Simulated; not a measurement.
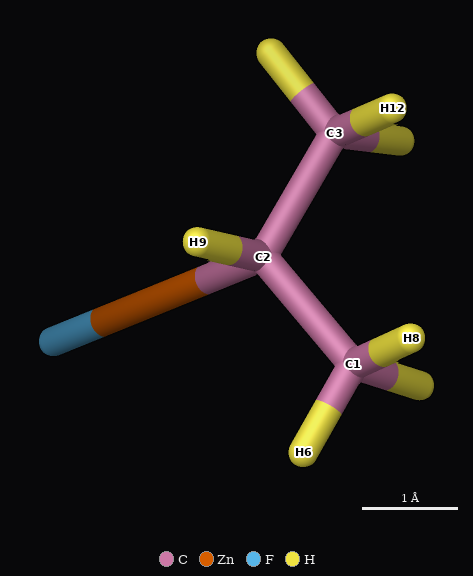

**Figure 1.** The structure as given in the input (stick view, seen at a tilt; atoms are numbered from 1 in the order of the input). Sticks mark near contacts.

# Molecular dynamics of C3H7FZn

The run: molecular dynamics of C3H7FZn. Method and program: RKS BLYP-d3bj/6-31G*.

The geometry comes from this level: PBE0-D4/def2-TZVP. Figures and captions count atoms from 1; the log counts them from 0 in places.

Input file
```yaml
crystal:
  periodic: [false, false, false]
  atoms:
    - {symbol: C, position_ang: [-1.227282, -0.472432, 0.451250]}
    - {symbol: C, position_ang: [0.074977, 0.304768, 0.287858]}
    - {symbol: C, position_ang: [1.249976, -0.633043, 0.030051]}
    - {symbol: Zn, position_ang: [-0.066183, 1.687135, -1.068642]}
    - {symbol: F, position_ang: [-0.193714, 2.941278, -2.294907]}
    - {symbol: H, position_ang: [-2.072613, 0.172743, 0.702478]}
    - {symbol: H, position_ang: [-1.491206, -1.021883, -0.456933]}
    - {symbol: H, position_ang: [-1.131391, -1.213701, 1.254768]}
    - {symbol: H, position_ang: [0.268689, 0.849576, 1.219427]}
    - {symbol: H, position_ang: [2.204796, -0.104586, -0.024732]}
    - {symbol: H, position_ang: [1.129121, -1.191733, -0.902476]}
    - {symbol: H, position_ang: [1.331629, -1.373422, 0.835959]}
basis:
  gaussian: {orbitals: "6-31G*"}
hamiltonian: {xc: {name: BLYP}, dispersion: d3bj}
md: {timestep: 1 fs, n_steps: 20, ensemble: nvt_nose_hoover, temperature: 1500, initial_velocities: maxwell_boltzmann, seed: 368}
```

Run on 4 threads of Arm Neoverse V2, 23 GiB of memory available, shared host.

Run as:
```bash
dft run in.yaml --threads 4 --pin off --events-out ev --progress --plain --max-ram 11315MiB
```

The program's output
```
Functional definition: BLYP
  name "BLYP"
  cite "Becke, Phys. Rev. A 38, 3098 (1988) doi:10.1103/PhysRevA.38.3098"
  cite "Lee, Yang & Parr, Phys. Rev. B 37, 785 (1988) doi:10.1103/PhysRevB.37.785"
  parameter beta = 0.0042
  parameter a = 0.04918
  parameter b = 0.132
  parameter c = 0.2533
  parameter d = 0.349
  exchange = b88_x(beta = beta)
  correlation = lyp_c(a = a, b = b, c = c, d = d)
1323 factors; their error is unknown
mean field evaluation 1: about -54335.0876 eV, gradient 1.0e2 eV
mean field evaluation 2: about -54256.5313 eV, gradient 2.2e2 eV
mean field evaluation 4: about -54352.4420 eV, gradient 2.9e1 eV
mean field evaluation 8: about -54353.8042 eV, gradient 1.8e-1 eV
mean field evaluation 16: about -54353.7318 eV, gradient 5.8e-4 eV
mean field -54353.73181862 eV, -1997.4628020516 hartree, gradient 1.5e-5 eV, S^2 0.000000; 0 other end points of the search recorded, 0 dependent functions left out
the calculation of the forces begins
reference -54353.73218578 eV, -1997.4628155445 hartree; 32, 32 occupied and 78, 78 virtual orbitals, 1323 factors
md step     0: t =     0.00 fs  T =  1500.0 K  F+E_penalty+E_count = -54354.23372093 eV  E_kin = 1.938900 eV  conserved = -54352.29482095 eV  (30 SCF iters)
these checks for a lower state are left out or cut short: starts, cluster_reference, orbital_swaps, neighbouring_geometries, increment
1323 factors; their error is unknown
mean field -54353.53178190 eV, -1997.4554508378 hartree, gradient 1.9e-5 eV, S^2 0.000000; 0 other end points of the search recorded, 0 dependent functions left out
[... from here on the field's lines of each further geometry are left out, up to the last ...]
md step     1: t =     1.00 fs  T =  1356.9 K  F+E_penalty+E_count = -54354.03322907 eV  E_kin = 1.753940 eV  conserved = -54352.27929291 eV  (32 SCF iters, 3 dispersion substeps)
md step     2: t =     2.00 fs  T =  1063.2 K  F+E_penalty+E_count = -54353.63175760 eV  E_kin = 1.374341 eV  conserved = -54352.25745609 eV  (32 SCF iters, 3 dispersion substeps)
md step     3: t =     3.00 fs  T =   822.6 K  F+E_penalty+E_count = -54353.32501716 eV  E_kin = 1.063230 eV  conserved = -54352.26192347 eV  (32 SCF iters, 3 dispersion substeps)
md step     4: t =     4.00 fs  T =   641.5 K  F+E_penalty+E_count = -54353.09310953 eV  E_kin = 0.829192 eV  conserved = -54352.26421248 eV  (32 SCF iters, 3 dispersion substeps)
md step     5: t =     5.00 fs  T =   492.6 K  F+E_penalty+E_count = -54352.89566846 eV  E_kin = 0.636684 eV  conserved = -54352.25948474 eV  (32 SCF iters, 3 dispersion substeps)
md step     6: t =     6.00 fs  T =   406.2 K  F+E_penalty+E_count = -54352.78290838 eV  E_kin = 0.525108 eV  conserved = -54352.25854130 eV  (32 SCF iters, 3 dispersion substeps)
md step     7: t =     7.00 fs  T =   394.2 K  F+E_penalty+E_count = -54352.76899288 eV  E_kin = 0.509605 eV  conserved = -54352.26042025 eV  (32 SCF iters, 3 dispersion substeps)
md step     8: t =     8.00 fs  T =   450.4 K  F+E_penalty+E_count = -54352.83891741 eV  E_kin = 0.582234 eV  conserved = -54352.25810451 eV  (33 SCF iters, 3 dispersion substeps)
md step     9: t =     9.00 fs  T =   602.0 K  F+E_penalty+E_count = -54353.03237632 eV  E_kin = 0.778102 eV  conserved = -54352.25627603 eV  (33 SCF iters, 3 dispersion substeps)
md step    10: t =    10.00 fs  T =   847.2 K  F+E_penalty+E_count = -54353.36169480 eV  E_kin = 1.095130 eV  conserved = -54352.26947740 eV  (32 SCF iters, 3 dispersion substeps)
md step    11: t =    11.00 fs  T =  1047.7 K  F+E_penalty+E_count = -54353.63504005 eV  E_kin = 1.354211 eV  conserved = -54352.28503783 eV  (32 SCF iters, 3 dispersion substeps)
md step    12: t =    12.00 fs  T =  1047.3 K  F+E_penalty+E_count = -54353.62978349 eV  E_kin = 1.353725 eV  conserved = -54352.28178566 eV  (32 SCF iters, 3 dispersion substeps)
md step    13: t =    13.00 fs  T =   875.8 K  F+E_penalty+E_count = -54353.38843067 eV  E_kin = 1.132075 eV  conserved = -54352.26355404 eV  (32 SCF iters, 3 dispersion substeps)
md step    14: t =    14.00 fs  T =   703.1 K  F+E_penalty+E_count = -54353.15742321 eV  E_kin = 0.908828 eV  conserved = -54352.25708773 eV  (32 SCF iters, 3 dispersion substeps)
md step    15: t =    15.00 fs  T =   614.9 K  F+E_penalty+E_count = -54353.04527486 eV  E_kin = 0.794846 eV  conserved = -54352.26009372 eV  (32 SCF iters, 3 dispersion substeps)
md step    16: t =    16.00 fs  T =   596.8 K  F+E_penalty+E_count = -54353.02020212 eV  E_kin = 0.771422 eV  conserved = -54352.25961632 eV  (32 SCF iters, 3 dispersion substeps)
md step    17: t =    17.00 fs  T =   639.4 K  F+E_penalty+E_count = -54353.07490034 eV  E_kin = 0.826430 eV  conserved = -54352.26060013 eV  (32 SCF iters, 3 dispersion substeps)
md step    18: t =    18.00 fs  T =   725.8 K  F+E_penalty+E_count = -54353.18877260 eV  E_kin = 0.938167 eV  conserved = -54352.26426739 eV  (52 SCF iters, 3 dispersion substeps)
md step    19: t =    19.00 fs  T =   822.3 K  F+E_penalty+E_count = -54353.31253912 eV  E_kin = 1.062887 eV  conserved = -54352.26515685 eV  (32 SCF iters, 3 dispersion substeps)
the calculation of the forces begins
reference -54352.94536558 eV, -1997.4339004355 hartree; 32, 32 occupied and 78, 78 virtual orbitals, 1323 factors
1323 factors; their error is unknown
mean field evaluation 192: about -54352.9450 eV, gradient 3.3e-3 eV
mean field -54352.94499705 eV, -1997.4338868924 hartree, gradient 1.8e-5 eV, S^2 0.000000; 1 other end points of the search recorded, 0 dependent functions left out
the calculation of the forces begins
reference -54352.94536558 eV, -1997.4339004355 hartree; 32, 32 occupied and 78, 78 virtual orbitals, 1323 factors
md step    20: t =    20.00 fs  T =   921.9 K  F+E_penalty+E_count = -54353.43703728 eV  E_kin = 1.191636 eV  conserved = -54352.26308849 eV  (52 SCF iters, 3 dispersion substeps)
```

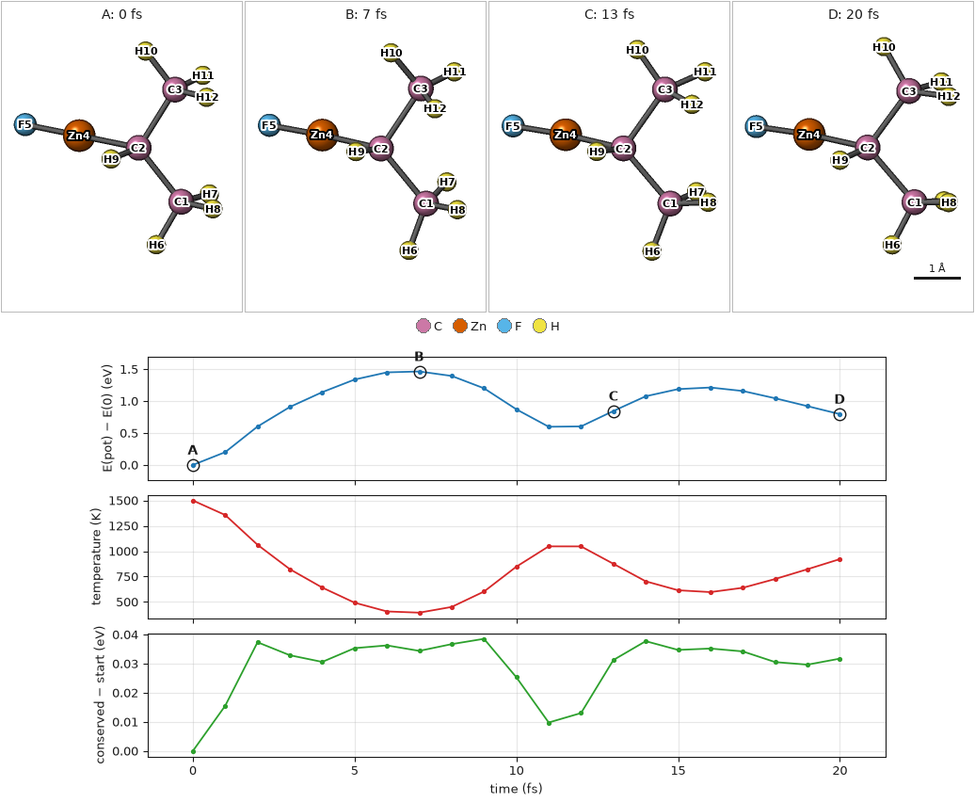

**Figure 2.** Frames of the molecular dynamics (ball-and-stick, seen at a tilt) above the curves, on which the letters mark them. The trajectory kept here has 21 frames over 20 fs. The temperature starts at 1500 K, ranges from 394 to 1500 K and averages 804 K over the second half. The potential energy ends 0.797 eV above its first value. The conserved quantity stays within 0.039 eV. After an unweighted best fit of the last frame on the first, the root-mean-square displacement is 0.14 Å.

```
Total energy: -54353.43740581 eV, -1997.4519825805 hartree
Atom 0 at    -1.230276    -0.522295     0.473949 Å, force     0.814451     0.253519    -1.391787 eV/Å
Atom 1 at     0.073838     0.354374     0.256822 Å, force    -0.266369    -2.914446    -1.157682 eV/Å
Atom 2 at     1.254292    -0.699659     0.129325 Å, force    -0.254693    -1.760217    -1.195008 eV/Å
Atom 3 at    -0.052420     1.709226    -1.095814 Å, force     0.080420    -1.019867     0.496356 eV/Å
Atom 4 at    -0.231878     2.948280    -2.255487 Å, force    -0.064749     0.558356    -0.475288 eV/Å
Atom 5 at    -2.072522     0.061840     0.737967 Å, force    -1.118469     0.909969     1.014843 eV/Å
Atom 6 at    -1.628153    -1.085071    -0.383996 Å, force     0.552653     0.150866    -0.728397 eV/Å
Atom 7 at    -1.028828    -1.325466     1.162644 Å, force     0.109668    -0.269563     1.104876 eV/Å
Atom 8 at     0.206535     0.911437     1.129600 Å, force     0.298433     1.093637     2.008434 eV/Å
Atom 9 at     2.199108    -0.249691    -0.247054 Å, force     0.128345    -0.113742     1.032856 eV/Å
Atom 10 at     1.015218    -1.342975    -0.770089 Å, force    -0.155294     0.389333     0.364202 eV/Å
Atom 11 at     1.372112    -1.621026     0.935292 Å, force    -0.124396     2.722155    -1.073406 eV/Å
Dipole moment:     0.014134    -0.298420     0.280498 e Å
```

Trajectory as extended XYZ (Å, eV, eV/Å), 8 of the 21 frames kept, from step=0 to step=20
```
12
Properties=species:S:1:pos:R:3:forces:R:3 step=0 time_fs=0.0 energy=-54354.23372 temperature=1500.0
C    -1.2273   -0.4724    0.4512   -0.1354   0.0320  -0.0423
C     0.0750    0.3048    0.2879   -0.0294   0.6141  -0.4056
C     1.2500   -0.6330    0.0301    0.1170   0.0156  -0.0852
Zn   -0.0662    1.6871   -1.0686   -0.0157   0.0018  -0.0926
F    -0.1937    2.9413   -2.2949    0.0389  -0.3828   0.3741
H    -2.0726    0.1727    0.7025   -0.2786   0.2107   0.0797
H    -1.4912   -1.0219   -0.4569   -0.0869  -0.1750  -0.2884
H    -1.1314   -1.2137    1.2548    0.0233  -0.2329   0.2491
H     0.2687    0.8496    1.2194    0.0579   0.1559   0.2813
H     2.2048   -0.1046   -0.0247    0.3135   0.1723  -0.0209
H     1.1291   -1.1917   -0.9025   -0.0356  -0.1783  -0.2971
H     1.3316   -1.3734    0.8360    0.0309  -0.2334   0.2478
12
Properties=species:S:1:pos:R:3:forces:R:3 step=3 time_fs=3.0 energy=-54353.32502 temperature=822.6
C    -1.2419   -0.4845    0.4582   -0.4349   0.3176   1.0368
C     0.0693    0.3075    0.2882    0.6791   2.0300   1.1750
C     1.2534   -0.6626    0.0073   -0.8095   1.3859  -0.5271
Zn   -0.0638    1.6929   -1.0756   -0.0946  -0.2831   0.4091
F    -0.1994    2.9385   -2.2848    0.0409  -0.0953   0.0641
H    -2.1755    0.1045    0.8139    1.2125  -0.3992  -1.1297
H    -1.3324   -0.9539   -0.5510   -0.9017  -0.3546   0.7845
H    -1.1460   -1.2234    1.3233    0.1614   0.1030  -1.1363
H     0.3857    0.8671    1.3060   -0.7745  -0.8977  -1.8142
H     2.2010   -0.1699    0.1553    0.9126   0.9089  -1.3237
H     1.1498   -1.2762   -0.9297    0.3054   0.1329   1.0283
H     1.3121   -1.0917    0.9574   -0.2967  -2.8484   1.4331
12
Properties=species:S:1:pos:R:3:forces:R:3 step=6 time_fs=6.0 energy=-54352.78291 temperature=406.2
C    -1.2587   -0.4944    0.4713    0.9259   0.2193  -0.1575
C     0.0682    0.3237    0.2957    0.5273   1.0175   0.0215
C     1.2524   -0.6821   -0.0150    0.8002   1.6731   5.1197
Zn   -0.0616    1.6983   -1.0821   -0.1340  -0.5717   0.7762
F    -0.2049    2.9354   -2.2744    0.0237   0.2169  -0.2656
H    -2.1890    0.0111    0.8365    0.4415   0.3912  -1.0850
H    -1.2493   -0.9165   -0.5821   -1.3509  -0.4529   1.2597
H    -1.1459   -1.2300    1.3061    0.4034  -0.3922  -0.7774
H     0.4412    0.8180    1.2544   -0.7280  -0.1557  -0.8246
H     2.2571   -0.1712    0.2259   -0.8555  -0.1924  -1.8338
H     1.1930   -1.3541   -0.8826    0.1258  -0.1924   0.5028
H     1.2715   -1.0333    1.1582   -0.1794  -1.5606  -2.7359
12
Properties=species:S:1:pos:R:3:forces:R:3 step=9 time_fs=9.0 energy=-54353.03238 temperature=602.0
C    -1.2683   -0.5027    0.4835    2.7433   0.4124  -0.8239
C     0.0698    0.3461    0.3015   -0.8972  -1.4882  -3.4619
C     1.2560   -0.6902   -0.0035    0.2566   0.9793   4.8853
Zn   -0.0595    1.7030   -1.0875   -0.0974  -0.8500   1.0479
F    -0.2104    2.9332   -2.2652   -0.0154   0.4882  -0.5451
H    -2.1743   -0.0460    0.7737   -1.2590   1.3115  -0.0241
H    -1.2775   -0.9199   -0.5183   -1.0799  -0.8061  -0.2318
H    -1.1127   -1.2710    1.2279    0.3653  -0.8009   0.3438
H     0.4453    0.7661    1.1556    0.5358   1.6590   2.6536
H     2.2542   -0.1807    0.1471   -0.6027  -0.1878  -1.0820
H     1.2459   -1.4454   -0.7914   -0.2669  -0.0211  -0.0454
H     1.2173   -1.1112    1.1506    0.3174  -0.6964  -2.7165
12
Properties=species:S:1:pos:R:3:forces:R:3 step=11 time_fs=11.0 energy=-54353.63504 temperature=1047.7
C    -1.2647   -0.5066    0.4885    1.7414   0.6324  -0.1249
C     0.0684    0.3567    0.2939   -0.2622  -1.2868  -1.7987
C     1.2598   -0.6913    0.0238   -0.9494  -0.2259   1.7493
Zn   -0.0582    1.7055   -1.0904   -0.0586  -0.9861   1.1235
F    -0.2140    2.9329   -2.2604   -0.0385   0.6205  -0.6608
H    -2.2116   -0.0281    0.7236   -0.1364   0.5823   0.2434
H    -1.3499   -0.9581   -0.4763   -0.6168  -0.7359  -1.0020
H    -1.0730   -1.3334    1.1850   -0.0338  -0.0233   0.3629
H     0.4618    0.7959    1.1869   -0.2107   0.7972   1.0205
H     2.2215   -0.1965    0.0380    0.5974   0.3778  -0.2859
H     1.2705   -1.5086   -0.7306   -0.5810   0.6945  -0.1917
H     1.1935   -1.2019    1.0169    0.5486  -0.4468  -0.4357
12
Properties=species:S:1:pos:R:3:forces:R:3 step=14 time_fs=14.0 energy=-54353.15742 temperature=703.1
C    -1.2508   -0.5095    0.4944   -0.4601  -0.2930  -1.2319
C     0.0656    0.3652    0.2742    0.7936  -0.9986   1.1822
C     1.2599   -0.6926    0.0710   -0.5708   0.7810  -2.5155
Zn   -0.0563    1.7081   -1.0934    0.0012  -1.0663   1.0441
F    -0.2197    2.9348   -2.2557   -0.0616   0.7146  -0.7099
H    -2.2595    0.0292    0.6682    1.5638  -0.5442   0.5808
H    -1.4943   -1.0554   -0.4694    0.4308   0.5564   0.2920
H    -1.0206   -1.4164    1.1439   -0.5343   1.2232   0.1983
H     0.4608    0.8824    1.2791   -1.2133  -0.7148  -1.6923
H     2.2142   -0.1960   -0.1387    0.3007  -0.0365   0.7571
H     1.2627   -1.5491   -0.6618   -0.9425   1.2064  -1.0965
H     1.1970   -1.3851    0.8357    0.6925  -0.8282   3.1917
12
Properties=species:S:1:pos:R:3:forces:R:3 step=17 time_fs=17.0 energy=-54353.07490 temperature=639.4
C    -1.2389   -0.5140    0.4917   -0.6014  -0.5815  -2.1754
C     0.0679    0.3660    0.2616    0.5584  -1.6503   1.3306
C     1.2561   -0.6915    0.1042    0.4202  -1.4557  -0.9731
Zn   -0.0544    1.7094   -1.0952    0.0467  -1.0545   0.7978
F    -0.2256    2.9400   -2.2541   -0.0713   0.6872  -0.6398
H    -2.1899    0.0494    0.6628    0.6608  -0.1782   0.9423
H    -1.6045   -1.1116   -0.4469    1.0988   1.0662   0.5857
H    -1.0098   -1.4051    1.1242   -0.3775   0.8677   0.6606
H     0.3641    0.9174    1.2454   -0.7654  -0.6252  -1.2042
H     2.2301   -0.1987   -0.2522   -0.6832  -0.6471   1.4662
H     1.1759   -1.4896   -0.6790   -0.9107   1.0459  -0.9442
H     1.2597   -1.5995    0.8716    0.6246   2.5254   0.1537
12
Properties=species:S:1:pos:R:3:forces:R:3 step=20 time_fs=20.0 energy=-54353.43704 temperature=921.9
C    -1.2303   -0.5223    0.4739    0.8145   0.2535  -1.3918
C     0.0738    0.3544    0.2568   -0.2664  -2.9144  -1.1577
C     1.2543   -0.6997    0.1293   -0.2547  -1.7602  -1.1950
Zn   -0.0524    1.7092   -1.0958    0.0804  -1.0199   0.4964
F    -0.2319    2.9483   -2.2555   -0.0647   0.5584  -0.4753
H    -2.0725    0.0618    0.7380   -1.1185   0.9100   1.0148
H    -1.6282   -1.0851   -0.3840    0.5527   0.1509  -0.7284
H    -1.0288   -1.3255    1.1626    0.1097  -0.2696   1.1049
H     0.2065    0.9114    1.1296    0.2984   1.0936   2.0084
H     2.1991   -0.2497   -0.2471    0.1283  -0.1137   1.0329
H     1.0152   -1.3430   -0.7701   -0.1553   0.3893   0.3642
H     1.3721   -1.6210    0.9353   -0.1244   2.7222  -1.0734
```

Summary

```csv
quantity,value
outcome,finished
mean temperature over the second half,804 K
trajectory,"20 steps, 20 fs"
ensemble,nvt_nose_hoover
temperature in the input,1500 K
time step,1 fs
potential energy (last step),−54353.4374 eV
mean-field energy (last step),−54352.9454 eV
dispersion energy (last step),−0.4920 eV
SCF solution under orbital rotations (last step),stable
largest force (length of the vector) (last step),3.147 eV/Å
dipole moment (last step),1.97 D
wall time,30 s (CPU time 1.9 min)
peak memory,0.16 GiB
```

Remarks

So short a trajectory is not equilibrated. The temperature stays far from the 1500 K of the thermostat over the second half: the run isn't equilibrated.
